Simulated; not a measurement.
# How many bands does the GW gap of LiTaO3 (R3c) need?, part 2 of 2

How do accuracy and time trade against each other in G0W0 on LiTaO3 (R3c)?

G0W0 on LDA, plane waves, PAW. Known limits of the many-body steps: not at the basis limit; no spin-orbit coupling; coarse k mesh.

So far. Step 4 (579 empty bands, screening to 180 eV): Against the run with 4×4×4 mesh, 269 empty bands, screening to 108 eV, the gap moves by +0.07 eV.

## (5) Changing the k mesh: 2×2×2 mesh, 269 empty bands, screening to 108 eV

A second mesh at equal bands and cutoff isolates the sampling error. Bands and cutoff differ from the step before, so it is read against an earlier run that matches them.

File input.yaml:

```yaml
crystal:
  lattice:
    - [2.577, 1.4878316437, 4.5943333333]
    - [-2.577, 1.4878316437, 4.5943333333]
    - [0.0, -2.9756632874, 4.5943333333]
  atoms:
    - { symbol: Li, position: [0.2808, 0.2808, 0.2808] }
    - { symbol: Li, position: [0.7808, 0.7808, 0.7808] }
    - { symbol: Ta, position: [0.0009, 0.0009, 0.0009] }
    - { symbol: Ta, position: [0.5009, 0.5009, 0.5009] }
    - { symbol: O, position: [0.11927, 0.3637, 0.72643] }
    - { symbol: O, position: [0.72643, 0.11927, 0.3637] }
    - { symbol: O, position: [0.3637, 0.72643, 0.11927] }
    - { symbol: O, position: [0.22643, 0.8637, 0.61927] }
    - { symbol: O, position: [0.8637, 0.61927, 0.22643] }
    - { symbol: O, position: [0.61927, 0.22643, 0.8637] }
kpoints:
  mp_grid: { grid: [2, 2, 2] }
hamiltonian:
  xc: lda
scf:
  occupations: { method: fixed }
gw:
  n_empty_bands: 269
  ecut_chi: 108
  qp_bands: [v3, c3]
  qp_kpoints: band_edges
  screening: { model: contour_deformation }
```

Run with:

```sh
$ dft run input.yaml --threads 3 --pin off --max-ram 92160MiB --backend cuda --events-out ev --progress --plain --runs-dir out --devices 1 --max-vram 13GiB  # rebuilt from the run's record
```

Numbers of over 12 decimals in the logs are rounded to 6 here.

What it wrote:

```text
GPUs: using 1 of 1 available (devices: 1).
[...]
concurrent solve slots: 2 of 3 are kept, ahead of what memory takes: no pass of the eigensolver takes more rounds on 2
[...]
GPU FFT provider: cuFFT
GPU libraries: cuBLAS 13.8.2, cuFFT 12.4.0, cuSOLVER 12.3.4
Crystal: 10 atoms, lattice volume = 105.692 Å³
Basis set: ecut = 420 eV, 2079 PW (Γ)
[...]
1    33      7.0838   -25.7711     4.7739   -20.5998  0.7395     6.6837     6.6863  root
[...]
3    34      7.0269   -25.7553     4.7721   -20.5808  0.7398     6.6218     6.6245  root
     3    35     12.4596   -13.7526    -5.0481   -20.1081  0.7780    13.7948    13.7670  root
     3    36     12.4596   -13.7526    -5.0481   -20.1081  0.7780    13.7948    13.7670  root
     3    37     12.7633   -15.0022    -5.0256   -21.4166  0.7687    14.1865    14.1521  root
[key lines of the parts left out:]
SCF converged after 7 iterations
Free energy (F): -23112.668716 eV
Fermi energy:    7.311202 eV
```

Elapsed: 5.9 s, on 1 × NVIDIA H100 80GB HBM3 (shared by 6 runs) with 3 threads of AMD EPYC 7R13 (Zen 3), shared host; peak memory 1.2 GiB; 7 s of CPU time.

This step gave:

| Item | Value |
| --- | --- |
| bands summed | 303 |
| RPA ε∞ on this mesh (eigenvalues) | 5.165, 5.165, 5.559 |
| plane waves in the screening matrix | 277 |
| G0W0 gap on the mesh | 5.425 eV |
| k of the valence top | 0, 0, 0 |
| k of the conduction bottom | 0, 0, 0 |
| starting gap on the mesh | 3.766 eV |
| least direct G0W0 gap on the computed points | 5.425 eV |

Against the run with 4×4×4 mesh, 269 empty bands, screening to 108 eV, the gap moves by −0.04 eV, while the start moved by −0.03 eV.

## (6) Changing the frequency model: 4×4×4 mesh, 579 empty bands, screening to 180 eV, plasmon pole

A plasmon pole stands in for the full frequency dependence of the screening; this run shows what that costs in accuracy. Bands and cutoff differ from the step before, so it is read against an earlier run that matches them.

Changes to input.yaml since step 5:

```diff
@@ -17,3 +17,3 @@
 kpoints:
-  mp_grid: { grid: [2, 2, 2] }
+  mp_grid: { grid: [4, 4, 4] }
 hamiltonian:
@@ -23,6 +23,6 @@
 gw:
-  n_empty_bands: 269
-  ecut_chi: 108
+  n_empty_bands: 579
+  ecut_chi: 180.0
   qp_bands: [v3, c3]
   qp_kpoints: band_edges
-  screening: { model: contour_deformation }
+  screening: { model: godby_needs }
```

What it wrote:

```text
GPUs: using 1 of 1 available (devices: 1).
[...]
GPU FFT provider: cuFFT
GPU libraries: cuBLAS 13.8.2, cuFFT 12.4.0, cuSOLVER 12.3.4
Crystal: 10 atoms, lattice volume = 105.692 Å³
Basis set: ecut = 420 eV, 2079 PW (Γ)
Bands: 44, of which v1, the nominal top of the filled ones, is band 34 counted from 1 (33 counted from 0)
Symmetry: 6 space group operations
[...]
k-points: 13 of 64 (time reversal used)
[...]
1    33      7.1213   -25.5795     4.4803   -20.5486  0.7750     6.5688     6.5707  root
[...]
12    34      7.0103   -25.6352     4.4890   -20.5837  0.7755     6.4460     6.4479  root
    12    35     12.4670   -13.8299    -5.0007   -20.1026  0.8155    13.7468    13.7390  root
    12    36     12.4670   -13.8299    -5.0007   -20.1026  0.8155    13.7468    13.7390  root
    12    37     12.7704   -15.0356    -5.0125   -21.4110  0.8081    14.1422    14.1333  root
[key lines of the parts left out:]
SCF converged after 7 iterations
Free energy (F): -23112.765762 eV
Fermi energy:    7.294415 eV
```

Elapsed: 71 s, on 1 × NVIDIA H100 80GB HBM3 (shared by 6 runs) with 3 threads; peak memory 4.2 GiB; 2.7 min of CPU time.

Numbers from this step:

```yaml
bands_summed: 613
plasmon_pole_fit_frequency: 29.78 eV
rpa_eps_infinity_on_this_mesh_eigenvalues: 4.911, 4.911, 5.009
plane_waves_in_the_screening_matrix: 563
g0w0_gap_on_the_mesh: 5.521 eV
k_of_the_valence_top: 0, 0, 0
k_of_the_conduction_bottom: 0, 0, 0
starting_gap_on_the_mesh: 3.795 eV
least_direct_g0w0_gap_on_the_computed_points: 5.521 eV
```

Against the run with 4×4×4 mesh, 579 empty bands, screening to 180 eV, the gap moves by −0.013 eV.

## (7) Changing the files and raising the bands: 4×4×4 mesh, 859 empty bands, screening to 234 eV, hard PAW files

Other atomic data (hard PAW) test the pseudisation: the cutoff goes from 420 to 930 eV and the valence electrons from 68 to 96, which opens shells that were frozen. Bands and screening cutoff change too, so the step is no clean test of the files.

Changes to input.yaml since step 6:

```diff
@@ -20,2 +20,3 @@
   xc: lda
+  pseudopotentials: { kind: paw, source: dft }
 scf:
@@ -23,6 +24,6 @@
 gw:
-  n_empty_bands: 579
-  ecut_chi: 180.0
+  n_empty_bands: 859
+  ecut_chi: 234.0
   qp_bands: [v3, c3]
   qp_kpoints: band_edges
-  screening: { model: godby_needs }
+  screening: { model: contour_deformation }
```

What it wrote:

```text
GPUs: using 1 of 1 available (devices: 1).
[...]
GPU FFT provider: cuFFT
GPU libraries: cuBLAS 13.8.2, cuFFT 12.4.0, cuSOLVER 12.3.4
Crystal: 10 atoms, lattice volume = 105.692 Å³
Basis set: ecut = 930 eV, 6791 PW (Γ)
Bands: 58, of which v1, the nominal top of the filled ones, is band 48 counted from 1 (47 counted from 0)
Symmetry: 6 space group operations
[...]
k-points: 13 of 64 (time reversal used)
[...]
1    47      8.4730   -25.6212     4.2474   -20.5837  0.7365     7.6725     7.6829  root
[...]
12    48      8.3640   -25.7168     4.2634   -20.6551  0.7367     7.5549     7.5657  root
    12    49     13.8276   -13.7947    -5.2548   -20.0671  0.7763    14.8610    14.8453  root
    12    50     13.8276   -13.7947    -5.2548   -20.0671  0.7763    14.8610    14.8453  root
    12    51     14.1333   -14.9980    -5.3182   -21.3749  0.7649    15.2108    15.1919  root
[key lines of the parts left out:]
SCF converged after 10 iterations
Free energy (F): -36809.195938 eV
Fermi energy:    8.648258 eV
```

Run time: 2.2 min. Hardware: 1 × NVIDIA H100 80GB HBM3 (shared by 6 runs) with 3 threads; peak memory 4 GiB; 3.5 min of CPU time.

Numbers from this step:

* bands summed: 907
* RPA ε∞ on this mesh (eigenvalues): 4.925, 4.925, 5.023
* plane waves in the screening matrix: 869
* G0W0 gap on the mesh: 5.600 eV
* k of the valence top: 0, 0, 0
* k of the conduction bottom: 0, 0, 0
* starting gap on the mesh: 3.802 eV
* least direct G0W0 gap on the computed points: 5.600 eV

Against the run with 4×4×4 mesh, 579 empty bands, screening to 180 eV, the gap moves by +0.07 eV.

## (8) The runs together

Times are wall times on 1 × NVIDIA H100 80GB HBM3 (shared by 6 runs) with 3 threads of AMD EPYC 7R13 (Zen 3), shared host, good to a factor of about two.

```csv
mesh,files,frequency,bands summed,cutoff (eV),start (eV),G0W0 (eV),time,host memory (GiB)
4×4×4,default PAW,contour deformation,129,54,3.795,5.583,20 s,1.2
4×4×4,default PAW,contour deformation,303,108,3.795,5.462,24 s,1.4
4×4×4,default PAW,contour deformation,613,180,3.795,5.534,72 s,2.1
2×2×2,default PAW,contour deformation,303,108,3.766,5.425,5.9 s,1.2
4×4×4,default PAW,plasmon pole,613,180,3.795,5.521,71 s,4.2
4×4×4,hard PAW,contour deformation,907,234,3.802,5.600,2.2 min,4.0
```

The parts of the quasiparticle energy at the two band edges (eV; QP = start + Σx + Σc − Vxc):

| run | edge | start | Σx | Σc | Vxc | Z | QP |
| --- | --- | --- | --- | --- | --- | --- | --- |
| 129 bands | valence top | 7.29 | -25.95 | 4.86 | -20.98 | 0.75 | 7.19 |
| 129 bands | conduction bottom | 11.09 | -13.63 | -4.28 | -19.59 | 0.80 | 12.77 |
| 303 bands | valence top | 7.29 | -25.95 | 4.60 | -20.98 | 0.75 | 6.93 |
| 303 bands | conduction bottom | 11.09 | -13.63 | -4.67 | -19.59 | 0.80 | 12.39 |
| 613 bands | valence top | 7.29 | -25.95 | 4.35 | -20.98 | 0.74 | 6.68 |
| 613 bands | conduction bottom | 11.09 | -13.63 | -4.84 | -19.59 | 0.80 | 12.21 |

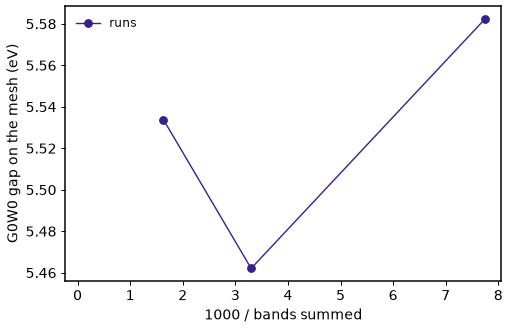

The gap against one over the number of bands.

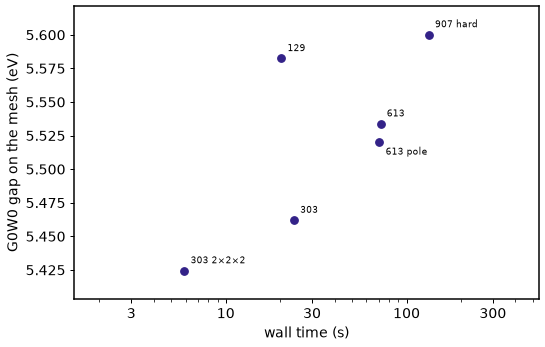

Result against wall time.

## (9) Summary of results

| Quantity | Value |
| --- | --- |
| 129 bands, 54 eV | 5.583 eV |
| 303 bands, 108 eV | 5.462 eV |
| 613 bands, 180 eV | 5.534 eV |
| mesh and start | 4×4×4, LDA |

**Reading.** From 129 to 613 bands the gap moves by −0.05 eV while the time grows 3.5-fold. Σc changes by −0.51 eV at the valence top and −0.56 eV at the conduction bottom, so the levels themselves move more than the gap between them. The gap turns back along the series, so no limit is drawn from it. On the 2×2×2 mesh in place of 4×4×4 the gap differs by −0.04 eV, of which −0.03 eV is already in the start. The plasmon-pole model gives −0.01 eV against contour deformation, 1 % of the correction, and saved no time in this program. With hard PAW files and 907 bands the gap is 5.60 eV. The many-body steps are scalar-relativistic: spin-orbit coupling is not in them.

[Paths, hosts, dates, memory and timing lines, banners, echoed tables and standing remarks are left out of the program output.]

[Logs are printed without paths, hosts, clocks, repeated set-up lines and the standing remarks that a program may print on its own settings, such as how far it seeks lower states.]

[Runs of the session that timed out or met a known fault of the program may be left out.]

[Cells called generated may have been cut or substituted from an entry of the Crystallography Open Database or the Materials Project.]

[Hosts, paths, dates, database ids (printed as entryN), source tags and the programs' standing remarks are cut or masked in the printed files.]
